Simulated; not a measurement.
# LaB6 (Pm-3m): equation of state with a fit, by script

Where is the equilibrium volume of LaB6 (Pm-3m), and how stiff is it? The task is an equation of state with a fit, for LaB6 (Pm-3m).

Program: an electronic-structure code, driven from Python. Level of theory: DFT PBE, plane waves, PAW. These are calculated values, not measurements.

## 1. The system

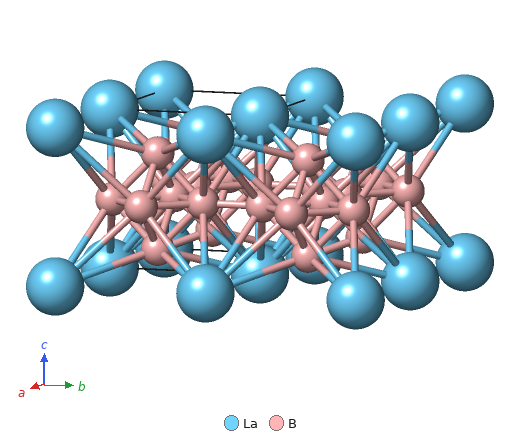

The structure that the script starts from, seen slightly off an axis (lanthanum blue, boron pink). 2×2×1 cells are drawn. Atoms on cell faces are repeated.

No structure file is read: the coordinates are typed or built in the script.

## 2. Script

eos.py

```python
# -*- coding: utf-8 -*-
'''Energy against volume for LaB6, with a fit.'''

from dataclasses import dataclass
import warnings

import dft as az
import numpy as np
from pymatgen.analysis.eos import EOS


@dataclass(frozen=True)
class Settings:
    functional: str = 'PBE'
    cutoff_ev: int = 550
    smearing: str = 'gaussian'
    width_ev: float = 0.1
    kgrid: tuple[int, ...] = (7, 7, 7)


settings = Settings()

vectors0 = np.array([
    [4.157, 0.0, 0.0],
    [0.0, 4.157, 0.0],
    [0.0, 0.0, 4.157],
])
sites = [
    ('La', (0.0, 0.0, 0.0)),
    ('B', (0.1975, 0.5, 0.5)),
    ('B', (0.5, 0.1975, 0.5)),
    ('B', (0.8025, 0.5, 0.5)),
    ('B', (0.5, 0.8025, 0.5)),
    ('B', (0.5, 0.5, 0.1975)),
    ('B', (0.5, 0.5, 0.8025)),
]


def on_lattice(cell):
    crystal = az.Crystal(lattice=az.Lattice.of(cell))
    for symbol, position in sites:
        crystal = crystal.atom(symbol, position)
    return crystal

warnings.simplefilter('ignore', az.DeckWarning)

# scale the volume, keep shape and fractions
volumes, energies, pressures = [], [], []
for scale in np.linspace(0.94, 1.06, 7):
    cell = vectors0 * scale ** (1 / 3)
    model = (
        on_lattice(cell).calculation()
        .functional(settings.functional)
        .pseudopotentials('paw')
        .basis(settings.cutoff_ev)
        .occupations(settings.smearing, width=settings.width_ev)
        .kpoints(*settings.kgrid)
        .stress()
    )
    summary = model.run(threads=1, pin='off').report
    volumes.append(abs(np.linalg.det(cell)) / len(sites))
    energies.append(summary['free_energy_ev'] / len(sites))
    pressures.append(np.trace(summary['stress_gpa']) / 3)
    print(f'V = {volumes[-1]:8.4f} A^3/atom  F = {energies[-1]:.5f} eV/atom  P = {pressures[-1]:8.3f} GPa')

for form in ['birch_murnaghan', 'vinet']:
    fit = EOS(eos_name=form).fit(volumes, energies)
    print(f'{form:18s} V0 {fit.v0:8.4f} A^3/atom  B0 {fit.b0_GPa:7.1f} GPa  B1 {fit.b1:5.2f}')
```

## 3. What the engine is handed

The engine receives this input (first run):

```yaml
crystal:
  lattice:
    - [4.072139453930589, 0.0, 0.0]
    - [0.0, 4.072139453930589, 0.0]
    - [0.0, 0.0, 4.072139453930589]
  atoms:
    - { symbol: La, position: [0.0, 0.0, 0.0] }
    - { symbol: B, position: [0.1975, 0.5, 0.5] }
    - { symbol: B, position: [0.5, 0.1975, 0.5] }
    - { symbol: B, position: [0.8025, 0.5, 0.5] }
    - { symbol: B, position: [0.5, 0.8025, 0.5] }
    - { symbol: B, position: [0.5, 0.5, 0.1975] }
    - { symbol: B, position: [0.5, 0.5, 0.8025] }
basis:
  ecutwfc: 550.0
kpoints:
  mp_grid:
    grid: [7, 7, 7]
hamiltonian:
  xc: pbe
  pseudopotentials:
    kind: paw
scf:
  occupations:
    method: gaussian
    width: 0.1
output:
  stress: true
```

## 4. Launch

The run is started by

```bash
$ python eos.py
```

The log of the run:

```text
V =   9.6465 A^3/atom  F = -1027.04911 eV/atom  P =   11.497 GPa
V =   9.8517 A^3/atom  F = -1027.06096 eV/atom  P =    7.077 GPa
V =  10.0570 A^3/atom  F = -1027.06741 eV/atom  P =    3.056 GPa
V =  10.2622 A^3/atom  F = -1027.06894 eV/atom  P =   -0.606 GPa
V =  10.4675 A^3/atom  F = -1027.06600 eV/atom  P =   -3.940 GPa
V =  10.6727 A^3/atom  F = -1027.05898 eV/atom  P =   -6.978 GPa
V =  10.8780 A^3/atom  F = -1027.04824 eV/atom  P =   -9.747 GPa
birch_murnaghan    V0  10.2270 A^3/atom  B0   176.8 GPa  B1  3.66
vinet              V0  10.2270 A^3/atom  B0   176.9 GPa  B1  3.66
```

Run time: 21 s. Hardware: 1 thread of Arm Neoverse V1, shared host; peak memory 0.51 GiB.

## 5. What changed from run to run

The engine's inputs for some of the other runs:

Run 2, against run 1:

```diff
@@ -3,3 +3,3 @@
-    - [4.072139453930589, 0.0, 0.0]
-    - [0.0, 4.072139453930589, 0.0]
-    - [0.0, 0.0, 4.072139453930589]
+    - [4.100817437196706, 0.0, 0.0]
+    - [0.0, 4.100817437196706, 0.0]
+    - [0.0, 0.0, 4.100817437196706]
```

Run 3, against run 1:

```diff
@@ -3,3 +3,3 @@
-    - [4.072139453930589, 0.0, 0.0]
-    - [0.0, 4.072139453930589, 0.0]
-    - [0.0, 0.0, 4.072139453930589]
+    - [4.12909983049262, 0.0, 0.0]
+    - [0.0, 4.12909983049262, 0.0]
+    - [0.0, 0.0, 4.12909983049262]
```

Run 6, against run 1:

```diff
@@ -3,3 +3,3 @@
-    - [4.072139453930589, 0.0, 0.0]
-    - [0.0, 4.072139453930589, 0.0]
-    - [0.0, 0.0, 4.072139453930589]
+    - [4.211703641680477, 0.0, 0.0]
+    - [0.0, 4.211703641680477, 0.0]
+    - [0.0, 0.0, 4.211703641680477]
```

## 6. The runs side by side

The 7 runs, in the order started:

| run | volume (Å³/atom) | energy from run 4 (meV/atom) | pressure (GPa) | SCF cycles | CPU time (s) |
| --- | --- | --- | --- | --- | --- |
| 1 | 9.647 | 19.84 | 11.50 | 6 | 2.6 |
| 2 | 9.852 | 7.98 | 7.08 | 6 | 2.5 |
| 3 | 10.057 | 1.53 | 3.06 | 6 | 2.6 |
| 4 | 10.262 | 0.00 | -0.61 | 6 | 2.6 |
| 5 | 10.467 | 2.94 | -3.94 | 6 | 3 |
| 6 | 10.673 | 9.97 | -6.98 | 6 | 3 |
| 7 | 10.878 | 20.71 | -9.75 | 6 | 3.1 |

Energies are free energies F = E - TS of the smeared occupations. 

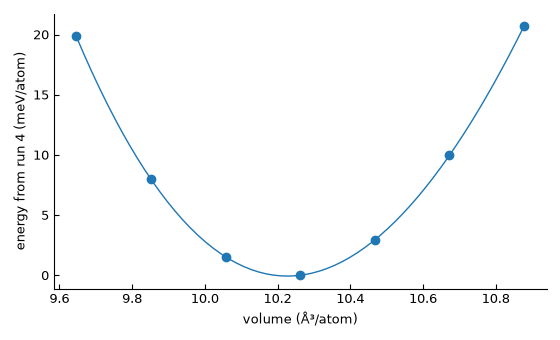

Energy against volume; the line is a third-order Birch-Murnaghan fit.

## 7. Summary of results

| quantity | value |
| --- | --- |
| runs compared | 7 |
| range of energy | 20.71 meV/atom |
| lowest point, volume (Å³/atom) | 10.262 |
| equilibrium volume (fit) | 10.23 Å³/atom |
| bulk modulus (fit) | 177 GPa |

In words: A third-order Birch-Murnaghan fit through the 7 points has its minimum at 10.23 Å³ an atom, 0.3 % below the typed cell, with a bulk modulus of 177 GPa and dB/dP = 3.7. From that minimum the energy rises by 19.9 meV an atom on the compressed side and 20.8 meV on the expanded side. Notes:
- Shape and fractional positions are held along the curve, so the bulk modulus is an upper value where they are free to relax.
- The mesh is modest for a metal, so energies can be off by several to tens of meV an atom and pressures by half a GPa or more; differences at equal mesh fare better.
- Pressure is positive in compression.
